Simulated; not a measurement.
# BSiH3 (triplet): PBE, r2SCAN, PBE0, B3LYP over vertical spin and charge gaps and displaced geometries, cc-pVDZ, part 2 of 3

Gaussian basis; cc-pVDZ, all electrons in the functionals. The steps go on from the part before.

### 15 r2SCAN, displaced geometry v2

Contents of in.yaml:

```yaml
crystal:
  periodic: [false, false, false]
  atoms:
    - {symbol: Si, position_ang: [0.047367, -0.083233, 0.594182]}
    - {symbol: B, position_ang: [-0.117507, 0.101018, -1.323076]}
    - {symbol: H, position_ang: [-0.040886, 1.073648, 1.519465]}
    - {symbol: H, position_ang: [0.042222, 1.124961, -1.758393]}
    - {symbol: H, position_ang: [-0.060836, -0.962880, -2.126430]}
basis:
  gaussian: {orbitals: cc-pVDZ}
magnetization: {spin_polarized: true, initial_magnetization: 2}
hamiltonian: {xc: {name: r2SCAN}}
output: {forces: true}
```

The run is started by

```console
> dft run in.yaml --threads 1 --pin off --events-out ev --progress --plain --max-ram 2393MiB
```

What it wrote:

```text
Functional definition: r2SCAN
  name "r2SCAN"
  cite "Furness, Kaplan, Ning, Perdew & Sun, J. Phys. Chem. Lett. 11, 8208 (2020) doi:10.1021/acs.jpclett.0c02405"
  cite "Furness, Kaplan, Ning, Perdew & Sun, J. Phys. Chem. Lett. 11, 9248 (2020) doi:10.1021/acs.jpclett.0c03077"
  parent r2scan
  parameter k0 = 0.174
  parameter k1 = 0.065
  parameter a1 = 4.9479
  exchange = r2scan_x(k0 = k0, k1 = k1, a1 = a1)
  correlation = r2scan_c
566 factors; their error is unknown
mean field evaluation 1: about -8594.4992 eV, gradient 1.9e1 eV
mean field evaluation 2: about -8587.6410 eV, gradient 3.2e1 eV
mean field evaluation 4: about -8597.8981 eV, gradient 1.1e0 eV
mean field evaluation 8: about -8597.9142 eV, gradient 2.9e-2 eV
mean field evaluation 16: about -8597.8938 eV, gradient 2.7e-5 eV
mean field -8597.89383191 eV, -315.9667704611 hartree, gradient 2.8e-5 eV, S^2 2.006160; 0 other end points of the search recorded, 0 dependent functions left out
the calculation of the forces begins
reference -8597.89384222 eV, -315.9667708400 hartree; 12, 10 occupied and 35, 37 virtual orbitals, 566 factors
Total energy: -8597.89384222 eV, -315.9667708400 hartree
Atom 0 at     0.047367    -0.083233     0.594182 Å, force    -0.305895    -0.438864    -0.008897 eV/Å
Atom 1 at    -0.117507     0.101018    -1.323076 Å, force     0.537506    -3.964241    -0.675421 eV/Å
Atom 2 at    -0.040886     1.073648     1.519465 Å, force     0.097285     0.363640     0.297722 eV/Å
Atom 3 at     0.042222     1.124961    -1.758393 Å, force    -0.038084     2.299260    -0.999393 eV/Å
Atom 4 at    -0.060836    -0.962880    -2.126430 Å, force    -0.290812     1.740205     1.385990 eV/Å
Dipole moment:     0.012947     0.039773     0.190963 e Å
```

Wall time 2.2 s (1 thread of Arm Neoverse V2, shared host).

From the report: ⟨S²⟩ of the determinant 2.006 (pure triplet: 2.00).

From charge 0, triplet: +31.4 kJ/mol.

### 16 PBE0, charge 0, triplet

Contents of in.yaml:

```yaml
crystal:
  periodic: [false, false, false]
  atoms:
    - {symbol: Si, position_ang: [0.000000, -0.085926, 0.595821]}
    - {symbol: B, position_ang: [0.000000, 0.089951, -1.333031]}
    - {symbol: H, position_ang: [0.000000, 1.095005, 1.517690]}
    - {symbol: H, position_ang: [0.000000, 1.201588, -1.778382]}
    - {symbol: H, position_ang: [0.000000, -0.867120, -2.043536]}
basis:
  gaussian: {orbitals: cc-pVDZ}
magnetization: {spin_polarized: true, initial_magnetization: 2}
hamiltonian: {xc: {name: PBE0}}
output: {forces: true, orbitals: {seedname: orbitals}}
```

Launched as before.

What it wrote:

```text
Functional definition: PBE0
  name "PBE0"
  cite "Adamo & Barone, J. Chem. Phys. 110, 6158 (1999) doi:10.1063/1.478522"
  cite "Perdew, Burke & Ernzerhof, Phys. Rev. Lett. 77, 3865 (1996) doi:10.1103/PhysRevLett.77.3865"
  parent pbe
  parameter a = 0.25
  parameter kappa = 0.804
  parameter beta = 0.06672455060314922
  exchange = (1 - a)*pbe_x(kappa = kappa, mu = beta*pi^2/3) + a*exact_x
  correlation = pbe_c(beta = beta)
444 factors; integrals over basis functions are off by at most 1.4e-3 eV
mean field evaluation 1: about -8592.5165 eV, gradient 1.7e1 eV
mean field evaluation 2: about -8591.1958 eV, gradient 2.0e1 eV
mean field evaluation 4: about -8595.0018 eV, gradient 5.2e-1 eV
mean field evaluation 8: about -8595.0800 eV, gradient 6.5e-2 eV
mean field evaluation 16: about -8595.0801 eV, gradient 3.3e-5 eV
mean field -8595.08014786 eV, -315.8633694793 hartree, gradient 3.4e-5 eV, S^2 2.003303; 0 other end points of the search recorded, 0 dependent functions left out
the calculation of the forces begins
reference -8595.08017088 eV, -315.8633703251 hartree; 12, 10 occupied and 35, 37 virtual orbitals, 444 factors
Total energy: -8595.08017088 eV, -315.8633703251 hartree
Atom 0 at     0.000000    -0.085926     0.595821 Å, force    -0.000000    -0.165171     0.049602 eV/Å
Atom 1 at     0.000000     0.089951    -1.333031 Å, force    -0.000000    -0.022537     0.075703 eV/Å
Atom 2 at     0.000000     1.095005     1.517690 Å, force     0.000000     0.161269     0.146985 eV/Å
Atom 3 at     0.000000     1.201588    -1.778382 Å, force    -0.000000     0.273057    -0.099020 eV/Å
Atom 4 at     0.000000    -0.867120    -2.043536 Å, force     0.000000    -0.246618    -0.173270 eV/Å
Dipole moment:     0.000000    -0.001639     0.161085 e Å
```

Run time: 1.3 s. Hardware: 1 thread of Arm Neoverse V2, shared host.

From the report: ⟨S²⟩ of the determinant 2.003 (pure triplet: 2.00).

### 17 PBE0, charge 0, singlet

Changes to in.yaml since step 16:

```diff
@@ -10,3 +10,3 @@
   gaussian: {orbitals: cc-pVDZ}
-magnetization: {spin_polarized: true, initial_magnetization: 2}
+magnetization: {spin_polarized: true, initial_magnetization: 0}
 hamiltonian: {xc: {name: PBE0}}
```

Launched as before.

What it wrote:

```text
Functional definition: PBE0
  name "PBE0"
  cite "Adamo & Barone, J. Chem. Phys. 110, 6158 (1999) doi:10.1063/1.478522"
  cite "Perdew, Burke & Ernzerhof, Phys. Rev. Lett. 77, 3865 (1996) doi:10.1103/PhysRevLett.77.3865"
  parent pbe
  parameter a = 0.25
  parameter kappa = 0.804
  parameter beta = 0.06672455060314922
  exchange = (1 - a)*pbe_x(kappa = kappa, mu = beta*pi^2/3) + a*exact_x
  correlation = pbe_c(beta = beta)
444 factors; integrals over basis functions are off by at most 1.4e-3 eV
mean field evaluation 1: about -8586.8076 eV, gradient 2.8e1 eV
mean field evaluation 2: about -8547.1197 eV, gradient 5.9e1 eV
mean field evaluation 4: about -8593.5276 eV, gradient 2.5e0 eV
mean field evaluation 8: about -8593.6535 eV, gradient 1.2e-1 eV
mean field evaluation 16: about -8593.6537 eV, gradient 3.5e-5 eV
mean field evaluation 32: about -8594.7379 eV, gradient 3.8e-4 eV
mean field evaluation 64: about -8593.6369 eV, gradient 6.0e-1 eV
mean field evaluation 96: about -8594.7649 eV, gradient 2.1e-1 eV
mean field -8594.81721784 eV, -315.8537069793 hartree, gradient 1.6e-7 eV, S^2 1.007787; 5 other end points of the search recorded, 0 dependent functions left out
the calculation of the forces begins
reference -8594.81724006 eV, -315.8537077957 hartree; 11, 11 occupied and 36, 36 virtual orbitals, 444 factors
Total energy: -8594.81724006 eV, -315.8537077957 hartree
Atom 0 at     0.000000    -0.085926     0.595821 Å, force    -0.000000    -0.155307    -0.085122 eV/Å
Atom 1 at     0.000000     0.089951    -1.333031 Å, force    -0.000000    -0.110653     0.093008 eV/Å
Atom 2 at     0.000000     1.095005     1.517690 Å, force     0.000000     0.198252     0.184201 eV/Å
Atom 3 at     0.000000     1.201588    -1.778382 Å, force     0.000000     0.323428    -0.039007 eV/Å
Atom 4 at     0.000000    -0.867120    -2.043536 Å, force     0.000000    -0.255721    -0.153080 eV/Å
Dipole moment:     0.000000     0.006817     0.193438 e Å
```

It took 6 s on 1 thread of Arm Neoverse V2, shared host.

From the report: ⟨S²⟩ of the determinant 1.008 (pure singlet: 0.00). The determinant is far from a pure spin state, so its energy mixes those of several spin states (harmless only where they are near-degenerate, as at dissociation).

From charge 0, triplet: +25.4 kJ/mol.

### 18 PBE0, charge 0, quintet

Changes to in.yaml since step 17:

```diff
@@ -10,3 +10,3 @@
   gaussian: {orbitals: cc-pVDZ}
-magnetization: {spin_polarized: true, initial_magnetization: 0}
+magnetization: {spin_polarized: true, initial_magnetization: 4}
 hamiltonian: {xc: {name: PBE0}}
```

The command is unchanged.

What it wrote:

```text
Functional definition: PBE0
  name "PBE0"
  cite "Adamo & Barone, J. Chem. Phys. 110, 6158 (1999) doi:10.1063/1.478522"
  cite "Perdew, Burke & Ernzerhof, Phys. Rev. Lett. 77, 3865 (1996) doi:10.1103/PhysRevLett.77.3865"
  parent pbe
  parameter a = 0.25
  parameter kappa = 0.804
  parameter beta = 0.06672455060314922
  exchange = (1 - a)*pbe_x(kappa = kappa, mu = beta*pi^2/3) + a*exact_x
  correlation = pbe_c(beta = beta)
444 factors; integrals over basis functions are off by at most 1.4e-3 eV
mean field evaluation 1: about -8587.9619 eV, gradient 1.5e1 eV
mean field evaluation 2: about -8587.3704 eV, gradient 1.6e1 eV
mean field evaluation 4: about -8589.8229 eV, gradient 8.5e-1 eV
mean field evaluation 8: about -8589.9295 eV, gradient 8.8e-2 eV
mean field evaluation 16: about -8589.9301 eV, gradient 1.6e-3 eV
mean field evaluation 32: about -8589.7302 eV, gradient 1.3e0 eV
mean field -8589.93008611 eV, -315.6741082009 hartree, gradient 2.0e-5 eV, S^2 6.005264; 2 other end points of the search recorded, 0 dependent functions left out
the calculation of the forces begins
reference -8589.93011021 eV, -315.6741090865 hartree; 13, 9 occupied and 34, 38 virtual orbitals, 444 factors
Total energy: -8589.93011021 eV, -315.6741090865 hartree
Atom 0 at     0.000000    -0.085926     0.595821 Å, force    -0.000000    -1.754063     2.473059 eV/Å
Atom 1 at     0.000000     0.089951    -1.333031 Å, force     0.000000     2.082779    -3.544401 eV/Å
Atom 2 at     0.000000     1.095005     1.517690 Å, force     0.000000     0.661624    -0.187723 eV/Å
Atom 3 at     0.000000     1.201588    -1.778382 Å, force    -0.000000     0.553500     0.571285 eV/Å
Atom 4 at     0.000000    -0.867120    -2.043536 Å, force     0.000000    -1.543840     0.687780 eV/Å
Dipole moment:     0.000000     0.031176     0.311293 e Å
```

It took 1.8 s on 1 thread of Arm Neoverse V2, shared host.

From the report: ⟨S²⟩ of the determinant 6.005 (pure quintet: 6.00).

From charge 0, triplet: +496.9 kJ/mol.

Orbitals, density, ELF and potential are computed afterwards from the orbital file.

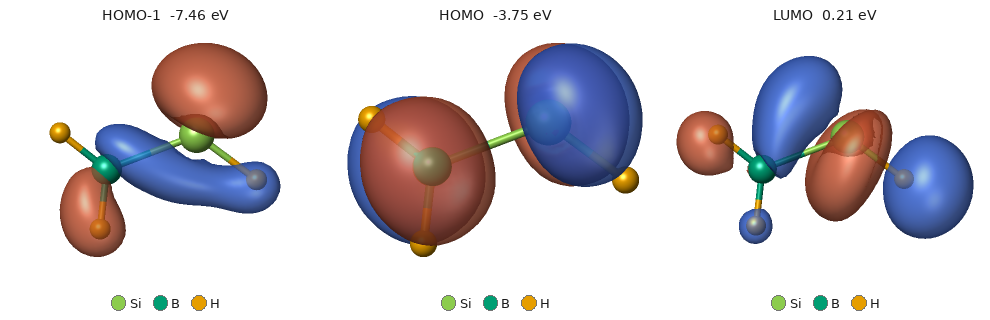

PBE0/cc-pVDZ orbitals (alpha spin) near the gap, drawn at the value that encloses 70 % of each; the two colours are the two signs.

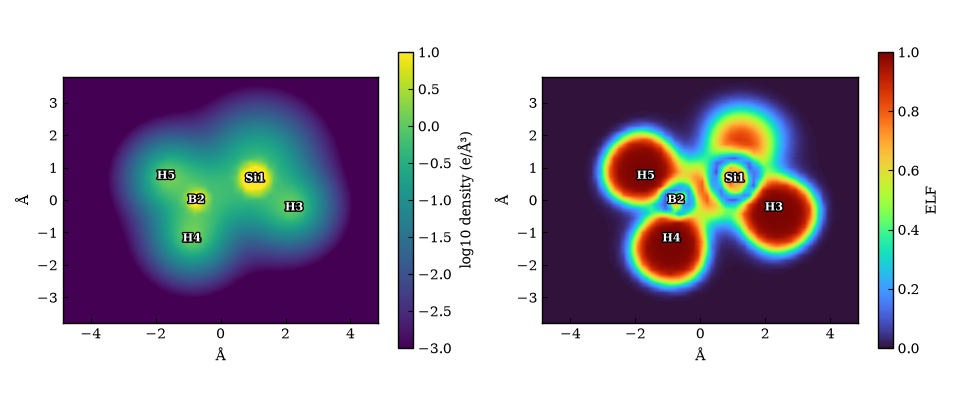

Density (left) and ELF (right) in a plane through or near 5 of the atoms.

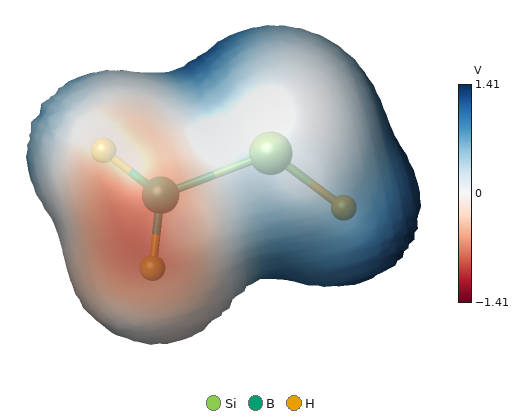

Electrostatic potential on the surface of density 0.002 e/bohr³; red is low, blue high. It runs from -0.78 to 1.41 V.

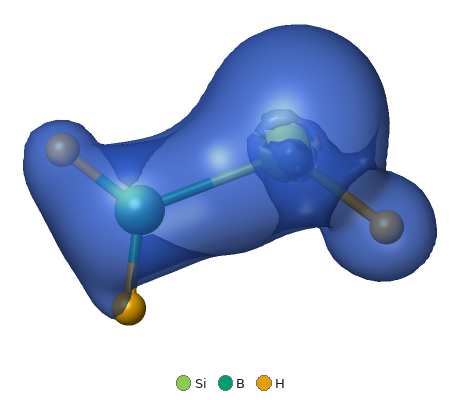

Spin density at ±0.06 e/Å³ (alpha excess blue, beta excess red).

### 19 PBE0, charge 1, doublet

Changes to in.yaml since step 18:

```diff
@@ -10,4 +10,5 @@
   gaussian: {orbitals: cc-pVDZ}
-magnetization: {spin_polarized: true, initial_magnetization: 4}
+total_charge: 1
+magnetization: {spin_polarized: true, initial_magnetization: 1}
 hamiltonian: {xc: {name: PBE0}}
-output: {forces: true, orbitals: {seedname: orbitals}}
+output: {orbitals: {seedname: orbitals}}
```

Launched as before.

What it wrote, shortened:

```text
Functional definition: PBE0
  name "PBE0"
  cite "Adamo & Barone, J. Chem. Phys. 110, 6158 (1999) doi:10.1063/1.478522"
  cite "Perdew, Burke & Ernzerhof, Phys. Rev. Lett. 77, 3865 (1996) doi:10.1103/PhysRevLett.77.3865"
  parent pbe
[...]
444 factors; integrals over basis functions are off by at most 1.4e-3 eV
[...]
mean field -8586.28337461 eV, -315.5400940252 hartree, gradient 1.3e-6 eV, S^2 0.752303; 2 other end points of the search recorded, 0 dependent functions left out
reference -8586.28339767 eV, -315.5400948725 hartree; 11, 10 occupied and 36, 37 virtual orbitals, 444 factors
Total energy: -8586.28339767 eV, -315.5400948725 hartree
```

It took 2.9 s on 1 thread of Arm Neoverse V2, shared host.

From the report: ⟨S²⟩ of the determinant 0.752 (pure doublet: 0.75).

From charge 0, triplet: +848.8 kJ/mol.

The fields below are evaluated on a grid from the run's orbitals.

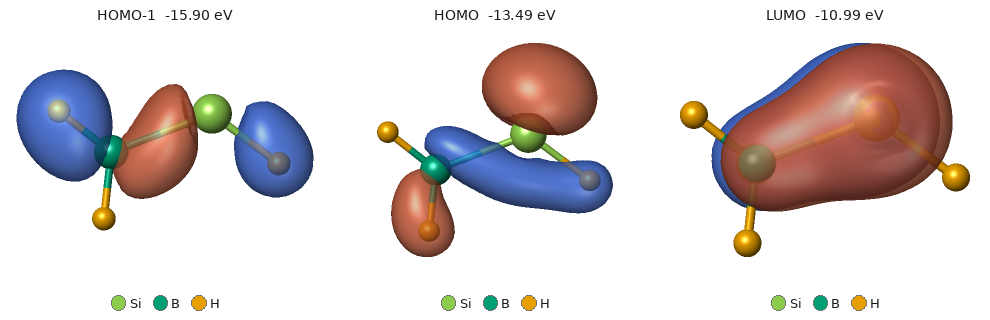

Frontier orbitals at PBE0/cc-pVDZ (alpha spin); each surface holds 70 % of the orbital's density, blue and red mark the sign.

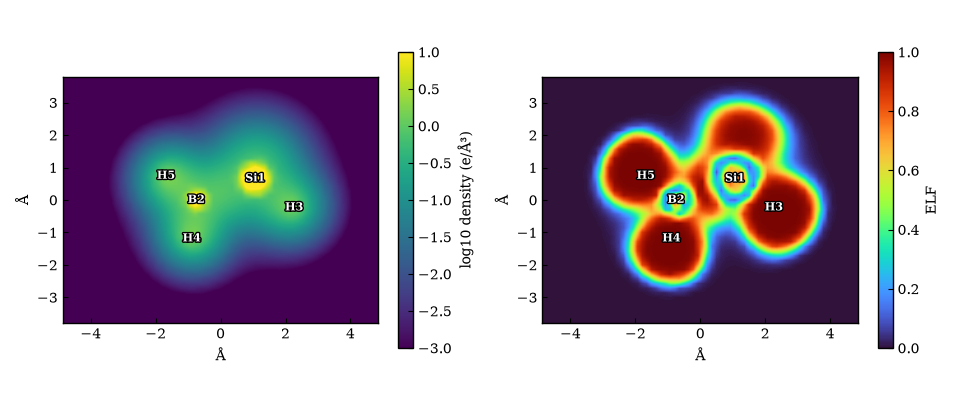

Density (left) and ELF (right) in a plane through or near 5 of the atoms.

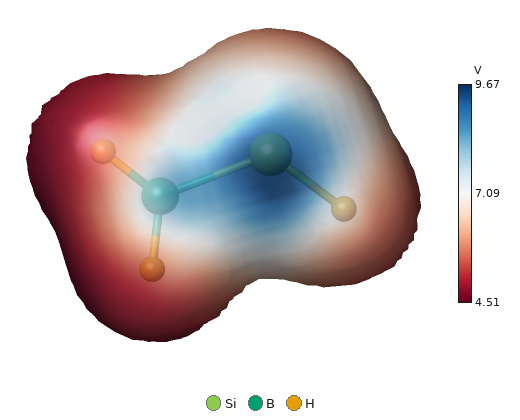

The potential that a unit positive charge feels on the 0.002 e/bohr³ surface, from 4.51 to 9.67 V.

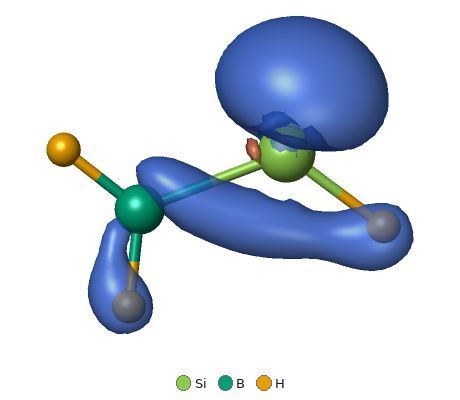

Spin density at ±0.04 e/Å³ (alpha excess blue, beta excess red).

### 20 PBE0, charge 1, quartet

Changes to in.yaml since step 19:

```diff
@@ -11,4 +11,4 @@
 total_charge: 1
-magnetization: {spin_polarized: true, initial_magnetization: 1}
+magnetization: {spin_polarized: true, initial_magnetization: 3}
 hamiltonian: {xc: {name: PBE0}}
-output: {orbitals: {seedname: orbitals}}
+output: {forces: true, orbitals: {seedname: orbitals}}
```

The command is unchanged.

What it wrote:

```text
Functional definition: PBE0
  name "PBE0"
  cite "Adamo & Barone, J. Chem. Phys. 110, 6158 (1999) doi:10.1063/1.478522"
  cite "Perdew, Burke & Ernzerhof, Phys. Rev. Lett. 77, 3865 (1996) doi:10.1103/PhysRevLett.77.3865"
  parent pbe
  parameter a = 0.25
  parameter kappa = 0.804
  parameter beta = 0.06672455060314922
  exchange = (1 - a)*pbe_x(kappa = kappa, mu = beta*pi^2/3) + a*exact_x
  correlation = pbe_c(beta = beta)
444 factors; integrals over basis functions are off by at most 1.4e-3 eV
mean field evaluation 1: about -8578.9354 eV, gradient 2.3e1 eV
mean field evaluation 2: about -8567.1392 eV, gradient 3.8e1 eV
mean field evaluation 4: about -8583.8108 eV, gradient 2.1e0 eV
mean field evaluation 8: about -8583.9655 eV, gradient 2.8e-1 eV
mean field evaluation 16: about -8583.9687 eV, gradient 2.9e-3 eV
mean field -8583.96874830 eV, -315.4550330769 hartree, gradient 2.3e-5 eV, S^2 3.754270; 2 other end points of the search recorded, 0 dependent functions left out
the calculation of the forces begins
reference -8583.96877163 eV, -315.4550339345 hartree; 12, 9 occupied and 35, 38 virtual orbitals, 444 factors
Total energy: -8583.96877163 eV, -315.4550339345 hartree
Atom 0 at     0.000000    -0.085926     0.595821 Å, force    -0.000000    -2.160768     1.019300 eV/Å
Atom 1 at     0.000000     0.089951    -1.333031 Å, force    -0.000000     2.048567    -2.318629 eV/Å
Atom 2 at     0.000000     1.095005     1.517690 Å, force     0.000000     1.113335     0.014097 eV/Å
Atom 3 at     0.000000     1.201588    -1.778382 Å, force    -0.000000     0.536427     0.606523 eV/Å
Atom 4 at     0.000000    -0.867120    -2.043536 Å, force     0.000000    -1.537562     0.678709 eV/Å
Dipole moment:     0.000000     0.091339     0.022494 e Å
```

It took 1.7 s on 1 thread of Arm Neoverse V2, shared host.

From the report: ⟨S²⟩ of the determinant 3.754 (pure quartet: 3.75).

From charge 0, triplet: +1072.1 kJ/mol.

The fields below are evaluated on a grid from the run's orbitals.

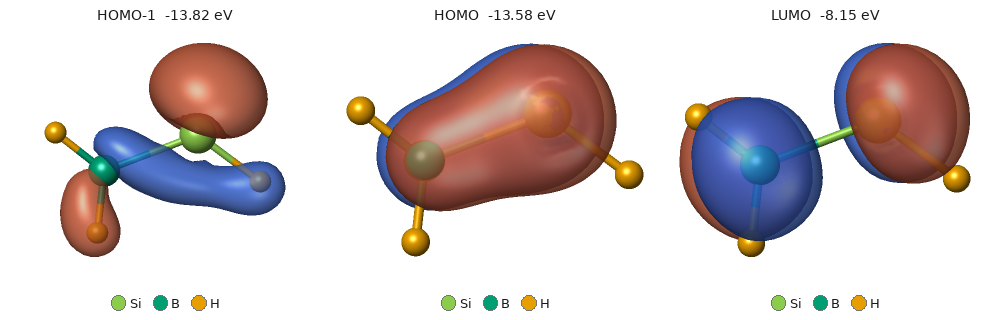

Frontier orbitals at PBE0/cc-pVDZ (alpha spin); each surface holds 70 % of the orbital's density, blue and red mark the sign.

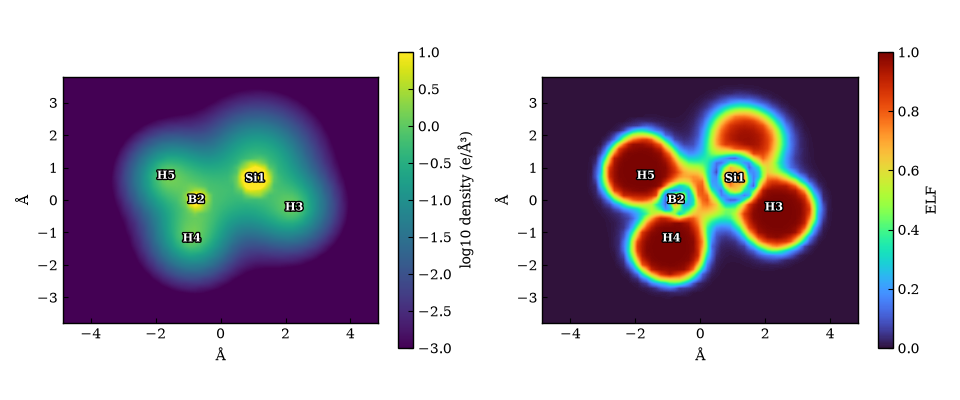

Density (left) and ELF (right) in a plane through or near 5 of the atoms.

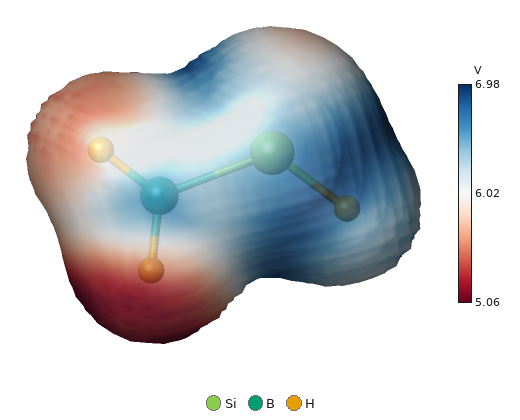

Electrostatic potential on the surface of density 0.002 e/bohr³; red is low, blue high. It runs from 5.06 to 6.98 V.

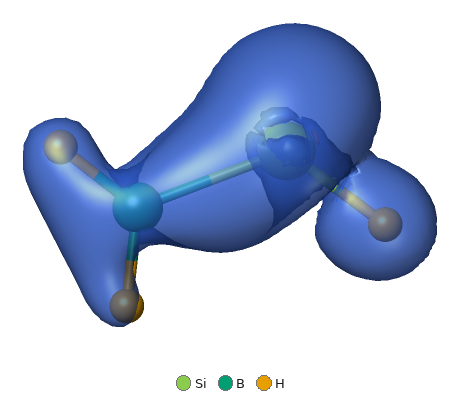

Spin density at ±0.06 e/Å³ (alpha excess blue, beta excess red).

### 21 PBE0, displaced geometry v1

Contents of in.yaml:

```yaml
crystal:
  periodic: [false, false, false]
  atoms:
    - {symbol: Si, position_ang: [0.002777, -0.082245, 0.602380]}
    - {symbol: B, position_ang: [0.001943, 0.077489, -1.337625]}
    - {symbol: H, position_ang: [0.049907, 1.141853, 1.470483]}
    - {symbol: H, position_ang: [-0.052869, 1.185622, -1.795787]}
    - {symbol: H, position_ang: [-0.095254, -0.866907, -2.112430]}
basis:
  gaussian: {orbitals: cc-pVDZ}
magnetization: {spin_polarized: true, initial_magnetization: 2}
hamiltonian: {xc: {name: PBE0}}
output: {orbitals: {seedname: orbitals}}
```

The command is unchanged.

What it wrote, shortened:

```text
Functional definition: PBE0
  name "PBE0"
  cite "Adamo & Barone, J. Chem. Phys. 110, 6158 (1999) doi:10.1063/1.478522"
  cite "Perdew, Burke & Ernzerhof, Phys. Rev. Lett. 77, 3865 (1996) doi:10.1103/PhysRevLett.77.3865"
  parent pbe
[...]
444 factors; integrals over basis functions are off by at most 1.4e-3 eV
[...]
mean field -8595.05929185 eV, -315.8626030351 hartree, gradient 3.9e-5 eV, S^2 2.003300; 0 other end points of the search recorded, 0 dependent functions left out
reference -8595.05931519 eV, -315.8626038928 hartree; 12, 10 occupied and 35, 37 virtual orbitals, 444 factors
Total energy: -8595.05931519 eV, -315.8626038928 hartree
```

It took 1.1 s on 1 thread of Arm Neoverse V2, shared host.

From the report: ⟨S²⟩ of the determinant 2.003 (pure triplet: 2.00).

From charge 0, triplet: +2.0 kJ/mol.

(Continued in part 3 of 3.)
